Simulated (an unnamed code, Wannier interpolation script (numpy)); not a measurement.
## SnAs: Hall response under strain

How sensitive is the Hall response of SnAs to the lattice?

Method: PBE, plane waves, spinors with spin–orbit coupling; Wannier interpolation on the unnamed code's states.

The database entry behind the starting cell differs from later determinations by our own check (an axis about 0.7 % short against later determinations), so it need not match the best structure at ambient conditions.

### 1. Set-up

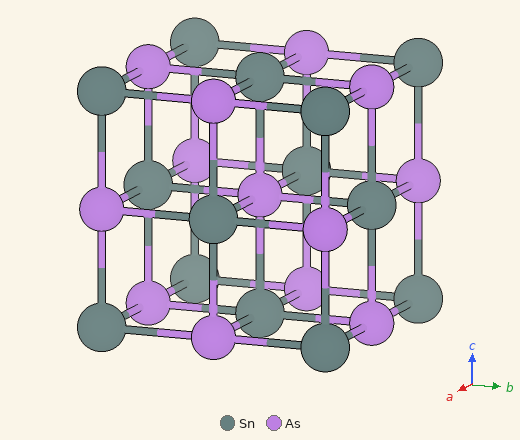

Start, viewed slightly off an axis; tin teal, arsenic purple. This picture shows the conventional cell, with its axes. Some periodic images of atoms are drawn too.

The cell is taken from the Crystallography Open Database. 

### 2. The state with spin–orbit coupling, the unnamed code

Without spin–orbit coupling the spin Hall conductivity of a non-magnetic crystal vanishes, so the run uses two-component states. It also sets the energy scale for the windows of the Wannier step. A path through the zone is solved too, as a test for the model.

File input.yaml:

```yaml
crystal:
  lattice:
    - [0.0, 2.8405, 2.8405]
    - [2.8405, 0.0, 2.8405]
    - [2.8405, 2.8405, 0.0]
  atoms:
    - { symbol: Sn, position: [0.0, 0.0, 0.0] }
    - { symbol: As, position: [0.5, 0.5, 0.5] }
kpoints:
  mp_grid: { grid: [6, 6, 6] }
  band_path:
    path:
      - [0.0, 0.0, 0.0]
      - [0.5, 0.0, 0.5]
      - [0.625, 0.25, 0.625]
      - [0.375, 0.375, 0.75]
      - [0.0, 0.0, 0.0]
      - [0.5, 0.5, 0.5]
    npoints: 15
scf:
  occupations: { method: fermi_dirac, width: 0.05 }
  n_extra_bands: 9
  max_iter: 120
hamiltonian:
  xc: pbe
magnetization:
  noncollinear: true
  spin_orbit: true
output:
  write_bands: true
  eigenvalues: true
checkpoint:
  write: ck
```

Launch:

```
$ dft run input.yaml --threads 4 --pin off --max-ram 9216MiB --backend cpu --events-out ev --progress --plain --runs-dir out
```

Numbers of over 12 decimals in the logs are rounded to 6 here.

The program printed:

```text
scf.n_extra_bands = 9 over 29 filled bands (N_el = 29.0): the run solves 38 bands
Engine: dft, x86_64-unknown-linux-gnu
Pseudopotentials: kind: paw_fr
Pseudopotential: Sn, paw_fr, valence charge 14, recommended cutoff 420 eV (normal), Sn.paw#standard-fr
Pseudopotential: As, paw_fr, valence charge 15, recommended cutoff 420 eV (normal), As.paw#standard-fr
Functional definition: PBE
[...]
k-point 0: bands = [... 25 lower, 10.0122, 10.4618, 10.4618, 10.4618, 10.4618, 16.5231, 16.5231, 17.3020, ... 5 higher]
  k-point 1: bands = [... 25 lower, 10.2003, 10.4953, 10.4953, 11.7430, 11.7430, 15.1524, 15.1524, 15.6605, ... 5 higher]
  k-point 2: bands = [... 25 lower, 10.4405, 10.6799, 10.6799, 12.3214, 12.3214, 13.4484, 13.4484, 13.8309, ... 5 higher]
  k-point 15: bands = [... 25 lower, 5.9466, 7.1556, 7.1556, 10.7760, 10.7760, 15.4922, 15.4922, 15.8555, ... 5 higher]
[key lines of the parts left out:]
SCF converged after 8 iterations
Magnetization: |M| = 0.0000 μB,  M = (+0.0000, +0.0000, +0.0000) μB
Free energy (F): -10882.655757 eV
Fermi energy:    11.164821 eV
```

Wall time 3.1 s (4 threads of Intel Xeon Platinum 8488C (Sapphire Rapids), shared host); peak memory 0.57 GiB; 11 s of CPU time.

Numbers from this step:

| Property | Result |
| --- | --- |
| Fermi energy | 11.16 eV |

The run, held to time reversal, converged; its Fermi energy lies at 11.16 eV on this program's zero.

### 3. The Wannier set

Hall sums need up to millions of k-points, far too many to solve directly. Wannier functions carry the Hamiltonian from a coarse mesh to any point. States in the frozen window are kept exactly on the mesh, and the wide outer window gives the s and p orbitals states to project on.

Trial orbitals: Sn 5s, Sn 5p, As 4s and As 4p (16 spinor functions). The windows are counted from the Fermi energy of the run before: outer to 13.3 eV above it, frozen to 2.5 eV.

input.yaml, the sections that differ from step 2:

```yaml
kpoints:
  mp_grid: { grid: [6, 6, 6] }
checkpoint:
  read: ck
output:
  wannier:
    kmesh: [4, 4, 4]
    projections:
      - { species: Sn, l: s, shell: 5 }
      - { species: Sn, l: p, shell: 5 }
      - { species: As, l: s, shell: 4 }
      - { species: As, l: p, shell: 4 }
    seedname: w
    disentanglement: { window: [-2.06, 24.43], frozen_window: [-2.06, 13.62] }
# crystal, scf, hamiltonian, magnetization: as in step 2
```

The program printed:

```text
[...]
Crystal: 2 atoms, lattice volume = 45.837 Å³
Basis set: ecut = 420 eV, 893 PW (Γ)
Bands: 38, of which v1, the nominal top of the filled ones, is band 29 counted from 1 (28 counted from 0)
Symmetry: 48 space group operations + 48 with time reversal
[...]
k-points: 16 of 216
Projection manifold: j_resolved (fully-relativistic pseudo-atomic orbitals)
[...]
k-point 0: bands = [... 25 lower, 10.0122, 10.4618, 10.4618, 10.4618, 10.4618, 16.5232, 16.5232, 17.3020, ... 5 higher]
  k-point 1: bands = [... 25 lower, 10.2003, 10.4953, 10.4953, 11.7430, 11.7430, 15.1524, 15.1524, 15.6605, ... 5 higher]
  k-point 2: bands = [... 25 lower, 10.4404, 10.6799, 10.6799, 12.3214, 12.3214, 13.4484, 13.4484, 13.8309, ... 5 higher]
  k-point 15: bands = [... 25 lower, 5.9466, 7.1556, 7.1556, 10.7760, 10.7760, 15.4922, 15.4922, 15.8555, ... 5 higher]
[key lines of the parts left out:]
SCF converged after 3 iterations
Magnetization: |M| = 0.0000 μB,  M = (+0.0000, +0.0000, +0.0000) μB
Free energy (F): -10882.655757 eV
Fermi energy:    11.164823 eV
```

Wall time 5.1 s (4 threads); peak memory 0.62 GiB; 16 s of CPU time.

The run wrote the overlaps, projections and energies for the next step.

### 4. Berry-phase sums

The spin Berry curvature peaks sharply where spin–orbit coupling splits states near the Fermi energy, so the sum is repeated on finer meshes, and a temperature smooths the occupation step.

A script picks the subspace from the projections, lowers the spread by a short descent, and takes spin and orbital operators from the orthonormalised projections. Pairs of states closer than 0.02 eV are damped in the spin and orbital sums (the key broadening serves the optics alone). Meshes are rounded to multiples of the Wannier mesh, and the results are averaged over the point group, which imposes its zeros and equalities. The tops of the windows are set anew from the energies on the Wannier mesh. 

File berry.in:

```
seed = w
model = projections
fermi_energy = 11.16482
temperature = 300
threads = 4
electrons = 9
meshes = 28 28 28  64 64 64  96 96 96
reduce_mesh = true
outer_window = -2.06 22.71
frozen_window = -2.06 13.87
subspace_iterations = 15
spread_steps = 150
start = atomic
broadening = 0.05
bands_file = bands.tsv
path = 0 0 0  0.5 0 0.5  0.625 0.25 0.625  0.375 0.375 0.75  0 0 0  0.5 0.5 0.5
check_window = 1.5
```

Launch:

```
$ python berry.py berry.in
```

The program printed:

```text
Wannier interpolation of Berry-phase quantities

 bands 50, functions 16, k-points 64 (4 4 4), neighbours 8
 states in the outer window: 18 to 28; frozen: 10 to 14
 subspace: Omega_I = 23.0884 A^2 after 15 iterations; least singular value of the projections 4.19e-01; spread descent 14 steps; share on the trial orbitals 0.9975
 total spread 33.2510 A^2
   n      centre (A)                     spread (A^2)
   1    0.0000    0.0000    0.0000     1.5540
   2    0.0000    0.0000    0.0000     1.5540
   3    0.0000    0.0000    0.0000     2.6886
   4    0.0000    0.0000    0.0000     2.6886
   5    0.0000    0.0000    0.0000     2.6886
   6    0.0000    0.0000    0.0000     2.6886
[...]
sums are averaged over 96 operations of the point group (48 with time reversal)
 Fermi level of the model for 9 electrons at 300 K: 11.4619 eV (+297 meV from the typed one)

 bands on the path within 1.5 eV of the Fermi level: miss against the run's own, r.m.s. 23.6 meV, largest 75 meV (422 levels)
 model ready after 2 s

 anomalous Hall conductivity at the Fermi level (S/cm)
   mesh            T = 0: yz          zx          xy    |  T: yz          zx          xy       seconds   points summed
   28   28   28          0.0         0.0         0.0  |         0.0         0.0         0.0       2.8     21952
   64   64   64          0.0         0.0         0.0  |         0.0         0.0         0.0       1.7      9280
   96   96   96          0.0         0.0         0.0  |         0.0         0.0         0.0       3.4     26432
 mesh 28 28 28: spin Hall z:xy x:yz y:zx     120.8     120.8     120.8; orbital   -1061.6   -1061.6   -1061.6; Nernst   0.000   0.000   0.000
 mesh 64 64 64: spin Hall z:xy x:yz y:zx     120.9     120.9     120.9; orbital   -1060.7   -1060.7   -1060.7; Nernst   0.000   0.000   0.000
 mesh 96 96 96: spin Hall z:xy x:yz y:zx     120.9     120.9     120.9; orbital   -1061.0   -1061.0   -1061.0; Nernst   0.000   0.000   0.000
 largest part removed by the averaging on the shifted mesh 28 28 28 (noise of model and mesh): ahc 0, shc 1, ohc 2

 at the Fermi level, T = 300 K: states below 9.000, density of states 0.625 /eV a cell
[...]
plasma energies xx yy zz (eV):    8.723    8.723    8.723
[...]
spin Hall conductivity ((hbar/e) S/cm); rows current, columns field
   x         0.0        0.0        0.0
             0.0        0.0      120.9
             0.0     -120.9        0.0
   y         0.0        0.0     -120.9
             0.0        0.0        0.0
           120.9        0.0        0.0
   z         0.0      120.9        0.0
          -120.9        0.0        0.0
             0.0        0.0        0.0
 orbital (atom-centred) Hall conductivity ((hbar/e) S/cm); rows current, columns field
   x         0.0        0.0        0.0
             0.0        0.0    -1061.0
             0.0     1061.0        0.0
   y         0.0        0.0     1061.0
             0.0        0.0        0.0
         -1061.0        0.0        0.0
   z         0.0    -1061.0        0.0
          1061.0        0.0        0.0
             0.0        0.0        0.0
[...]
done after 10 s
```

Wall time 10 s (4 threads); peak memory 0.15 GiB; 33 s of CPU time.

The model's Fermi energy had to move by over 0.25 eV to hold the electrons, so its sums are not taken as properties.

Read from the output:

| Quantity | Value |
| --- | --- |
| least singular value of the projections | 0.4189 |
| miss along the path near the Fermi energy, r.m.s. | 0.02356 eV |
| miss along the path near the Fermi energy, largest | 0.07475 eV |

### 5. Self-consistent run, the unnamed code

The cell is changed (axial strain +0.040, counted from the unstrained cell), and the chain is run anew.

The cell differs from the one that the last finished run ended in (a 4.017 → 4.060 Å, b 4.017 → 4.060 Å, c 4.017 → 3.939 Å, α 60.0 → 61.0°, β 60.0 → 61.0°, γ 60.0 → 58.0°).

input.yaml, the sections that differ from step 3:

```yaml
crystal:
  lattice:
    - [0.0, 2.78533941, 2.95412]
    - [2.78533941, 0.0, 2.95412]
    - [2.78533941, 2.78533941, 0.0]
  atoms:
    - { symbol: Sn, position: [0.0, 0.0, 0.0] }
    - { symbol: As, position: [0.5, 0.5, 0.5] }
kpoints:
  mp_grid: { grid: [6, 6, 6] }
  band_path:
    path:
      - [0.0, 0.0, 0.0]
      - [0.0, 0.5, 0.5]
      - [0.25, 0.75, 0.5]
      - [0.0, 0.5, 0.0]
      - [0.0, 0.0, 0.0]
      - [0.5, 0.5, 0.0]
    npoints: 15
output:
  write_bands: true
  eigenvalues: true
checkpoint:
  write: ck
# scf, hamiltonian, magnetization: as in step 3
```

Launch:

```
$ dft run input.yaml --threads 4 --pin off --max-ram 9216MiB --backend cpu --events-out ev --progress --plain --runs-dir out
```

The program printed:

```text
[...]
Crystal: 2 atoms, lattice volume = 45.837 Å³
Basis set: ecut = 420 eV, 909 PW (Γ)
Bands: 38, of which v1, the nominal top of the filled ones, is band 29 counted from 1 (28 counted from 0)
Symmetry: 16 space group operations + 16 with time reversal
[...]
k-points: 30 of 216
Projection manifold: j_resolved (fully-relativistic pseudo-atomic orbitals)
[...]
k-point 0: bands = [... 25 lower, 9.8651, 10.2224, 10.2224, 10.8556, 10.8556, 15.7922, 15.7922, 17.1950, ... 5 higher]
  k-point 1: bands = [... 25 lower, 10.1262, 10.5903, 10.5903, 11.7754, 11.7754, 14.5230, 14.5230, 15.8830, ... 5 higher]
  k-point 2: bands = [... 25 lower, 10.4449, 10.6801, 10.6801, 12.3032, 12.3032, 13.1715, 13.1715, 13.9924, ... 5 higher]
  k-point 29: bands = [... 25 lower, 6.4269, 8.0611, 8.0611, 8.3398, 8.3398, 14.3092, 14.3092, 19.0814, ... 5 higher]
[key lines of the parts left out:]
SCF converged after 8 iterations
Magnetization: |M| = 0.0000 μB,  M = (+0.0000, +0.0000, +0.0000) μB
Free energy (F): -10882.604608 eV
Fermi energy:    11.180872 eV
```

It took 3.9 s on 4 threads; peak memory 0.61 GiB; 14 s of CPU time.

Numbers from this step:

```yaml
fermi_energy: 11.18 eV
```

The run, held to time reversal, converged; its Fermi energy lies at 11.18 eV on this program's zero.

### 6. Wannier functions

The Wannier step is made anew for this run.

Trial orbitals: Sn 5s, Sn 5p, As 4s and As 4p (16 spinor functions). The windows are counted from the Fermi energy of the run before: outer to 14.0 eV above it, frozen to 2.5 eV.

input.yaml, the sections that differ from step 5:

```yaml
kpoints:
  mp_grid: { grid: [6, 6, 6] }
checkpoint:
  read: ck
output:
  wannier:
    kmesh: [4, 4, 4]
    projections:
      - { species: Sn, l: s, shell: 5 }
      - { species: Sn, l: p, shell: 5 }
      - { species: As, l: s, shell: 4 }
      - { species: As, l: p, shell: 4 }
    seedname: w
    disentanglement: { window: [-2.07, 25.16], frozen_window: [-2.07, 13.71] }
# crystal, scf, hamiltonian, magnetization: as in step 5
```

The program printed:

```text
[...]
Crystal: 2 atoms, lattice volume = 45.837 Å³
Basis set: ecut = 420 eV, 909 PW (Γ)
Bands: 38, of which v1, the nominal top of the filled ones, is band 29 counted from 1 (28 counted from 0)
Symmetry: 16 space group operations + 16 with time reversal
[...]
k-points: 30 of 216
Projection manifold: j_resolved (fully-relativistic pseudo-atomic orbitals)
[...]
k-point 0: bands = [... 25 lower, 9.8651, 10.2224, 10.2224, 10.8556, 10.8556, 15.7922, 15.7922, 17.1951, ... 5 higher]
  k-point 1: bands = [... 25 lower, 10.1262, 10.5903, 10.5903, 11.7754, 11.7754, 14.5231, 14.5231, 15.8830, ... 5 higher]
  k-point 2: bands = [... 25 lower, 10.4449, 10.6801, 10.6801, 12.3032, 12.3032, 13.1716, 13.1716, 13.9924, ... 5 higher]
  k-point 29: bands = [... 25 lower, 6.4270, 8.0611, 8.0611, 8.3398, 8.3398, 14.3093, 14.3093, 19.0814, ... 5 higher]
[key lines of the parts left out:]
SCF converged after 3 iterations
Magnetization: |M| = 0.0000 μB,  M = (+0.0000, +0.0000, +0.0000) μB
Free energy (F): -10882.604608 eV
Fermi energy:    11.180917 eV
```

Elapsed: 6.9 s, on 4 threads; peak memory 0.63 GiB.

The run wrote the overlaps, projections and energies for the next step.

### 7. Berry-phase sums

The script again builds its own model from the overlaps and sums it.

File berry.in:

```
seed = w
model = projections
fermi_energy = 11.18087
temperature = 300
threads = 4
electrons = 9
meshes = 28 28 28  64 64 64  96 96 96
reduce_mesh = true
outer_window = -2.07 23.07
frozen_window = -2.07 13.96
subspace_iterations = 15
spread_steps = 150
start = atomic
broadening = 0.05
bands_file = bands.tsv
path = 0 0 0  -0 0.5 0.5  0.25 0.75 0.5  0 0.5 0  0 0 0  0.5 0.5 0
check_window = 1.5
```

Launch:

```
$ python berry.py berry.in
```

The program printed:

```text
Wannier interpolation of Berry-phase quantities

 bands 50, functions 16, k-points 64 (4 4 4), neighbours 10
 states in the outer window: 18 to 28; frozen: 10 to 14
 subspace: Omega_I = 23.0805 A^2 after 15 iterations; least singular value of the projections 3.95e-01; spread descent 14 steps; share on the trial orbitals 0.9966
 total spread 33.2266 A^2
   n      centre (A)                     spread (A^2)
   1    0.0000    0.0000    0.0000     1.5485
   2    0.0000    0.0000    0.0000     1.5485
   3    0.0000    0.0000    0.0000     2.6891
   4    0.0000    0.0000    0.0000     2.6891
   5    0.0000    0.0000    0.0000     2.6852
   6    0.0000    0.0000    0.0000     2.6852
[...]
sums are averaged over 32 operations of the point group (16 with time reversal)
 Fermi level of the model for 9 electrons at 300 K: 11.4693 eV (+288 meV from the typed one)

 bands on the path within 1.5 eV of the Fermi level: miss against the run's own, r.m.s. 33.6 meV, largest 153 meV (448 levels)
 model ready after 3 s

 anomalous Hall conductivity at the Fermi level (S/cm)
   mesh            T = 0: yz          zx          xy    |  T: yz          zx          xy       seconds   points summed
   28   28   28          0.0         0.0         0.0  |         0.0         0.0         0.0       2.7     21952
   64   64   64          0.0         0.0         0.0  |         0.0         0.0         0.0       2.9     22336
   96   96   96          0.0         0.0         0.0  |         0.0         0.0         0.0       8.1     68032
 mesh 28 28 28: spin Hall z:xy x:yz y:zx     110.6     128.5     132.3; orbital   -1098.6    -991.0   -1036.5; Nernst   0.000   0.000   0.000
 mesh 64 64 64: spin Hall z:xy x:yz y:zx     110.6     128.8     132.7; orbital   -1100.3    -994.5   -1038.5; Nernst   0.000   0.000   0.000
 mesh 96 96 96: spin Hall z:xy x:yz y:zx     110.5     128.8     132.7; orbital   -1101.4    -993.8   -1038.1; Nernst   0.000   0.000   0.000
 largest part removed by the averaging on the shifted mesh 28 28 28 (noise of model and mesh): ahc 0, shc 1, ohc 4

 at the Fermi level, T = 300 K: states below 9.000, density of states 0.656 /eV a cell
[...]
plasma energies xx yy zz (eV):    9.050    9.050    8.123
[...]
spin Hall conductivity ((hbar/e) S/cm); rows current, columns field
   x         0.0        0.0        0.0
             0.0        0.0      128.8
             0.0     -132.7        0.0
   y         0.0        0.0     -128.8
             0.0        0.0        0.0
           132.7        0.0        0.0
   z         0.0      110.5        0.0
          -110.5        0.0        0.0
             0.0        0.0        0.0
 orbital (atom-centred) Hall conductivity ((hbar/e) S/cm); rows current, columns field
   x         0.0        0.0        0.0
             0.0        0.0     -993.8
             0.0     1038.1        0.0
   y         0.0        0.0      993.8
             0.0        0.0        0.0
         -1038.1        0.0        0.0
   z         0.0    -1101.4        0.0
          1101.4        0.0        0.0
             0.0        0.0        0.0
[...]
done after 17 s
```

Wall time 17 s (4 threads); peak memory 0.18 GiB; 62 s of CPU time.

The model's Fermi energy had to move by over 0.25 eV to hold the electrons, so its sums are not taken as properties.

This step gave:

```yaml
least_singular_value_of_the_projections: 0.3953
miss_along_the_path_near_the_fermi_energy_r_m_s: 0.03364 eV
miss_along_the_path_near_the_fermi_energy_largest: 0.1525 eV
```

### 8. Self-consistent run, the unnamed code

The cell is changed (axial strain +0.080, counted from the unstrained cell), and the chain is run anew.

The cell differs from the one that the last finished run ended in (a 4.060 → 4.109 Å, b 4.060 → 4.109 Å, c 3.939 → 3.865 Å, α 61.0 → 61.9°, β 61.0 → 61.9°, γ 58.0 → 56.1°).

input.yaml, the sections that differ from step 6:

```yaml
crystal:
  lattice:
    - [0.0, 2.7332724, 3.06774]
    - [2.7332724, 0.0, 3.06774]
    - [2.7332724, 2.7332724, 0.0]
  atoms:
    - { symbol: Sn, position: [0.0, 0.0, 0.0] }
    - { symbol: As, position: [0.5, 0.5, 0.5] }
kpoints:
  mp_grid: { grid: [7, 7, 7] }
  band_path:
    path:
      - [0.0, 0.0, 0.0]
      - [0.0, 0.5, 0.5]
      - [0.25, 0.75, 0.5]
      - [0.0, 0.5, 0.0]
      - [0.0, 0.0, 0.0]
      - [0.5, 0.5, 0.0]
    npoints: 15
output:
  write_bands: true
  eigenvalues: true
checkpoint:
  write: ck
# scf, hamiltonian, magnetization: as in step 6
```

Launch:

```
$ dft run input.yaml --threads 4 --pin off --max-ram 9216MiB --backend cpu --events-out ev --progress --plain --runs-dir out
```

The program printed:

```text
[...]
Crystal: 2 atoms, lattice volume = 45.837 Å³
Basis set: ecut = 420 eV, 927 PW (Γ)
Bands: 38, of which v1, the nominal top of the filled ones, is band 29 counted from 1 (28 counted from 0)
Symmetry: 16 space group operations + 16 with time reversal
[...]
k-points: 40 of 343
Projection manifold: j_resolved (fully-relativistic pseudo-atomic orbitals)
[...]
k-point 0: bands = [... 25 lower, 9.6439, 9.9928, 9.9928, 11.2217, 11.2217, 14.9126, 14.9126, 16.9295, ... 5 higher]
  k-point 1: bands = [... 25 lower, 9.9313, 10.7111, 10.7111, 11.6767, 11.6767, 13.9990, 13.9990, 16.5661, ... 5 higher]
  k-point 2: bands = [... 25 lower, 10.3072, 10.6401, 10.6401, 12.2811, 12.2811, 12.9661, 12.9661, 14.8070, ... 5 higher]
  k-point 39: bands = [... 25 lower, 5.7667, 8.5370, 8.5370, 9.4676, 9.4676, 15.2467, 15.2467, 18.1875, ... 5 higher]
[key lines of the parts left out:]
SCF converged after 8 iterations
Magnetization: |M| = 0.0000 μB,  M = (+0.0000, +0.0000, +0.0000) μB
Free energy (F): -10882.489704 eV
Fermi energy:    11.366792 eV
```

Elapsed: 4.2 s, on 4 threads; peak memory 0.62 GiB.

Read from the output:

* Fermi energy: 11.37 eV

The run, held to time reversal, converged; its Fermi energy lies at 11.37 eV on this program's zero.

(Continued in part 2 of 2.)

[Logs and program files are shortened in this print: banners, set-up blocks, solver, clock and traceback lines can be left out without a mark of their own.]

[Logs are printed without paths, hosts, clocks, repeated set-up lines and the standing remarks that a program may print on its own settings, such as how far it seeks lower states.]

[Hosts, paths, dates, database ids (printed as entryN), source tags and the programs' standing remarks are cut or masked in the printed files.]

[Where a cell is said to come from a database of computed structures, the database is the Materials Project.]

[Lattice constants of own cells that a recipe calls measured were typed without a cited source.]
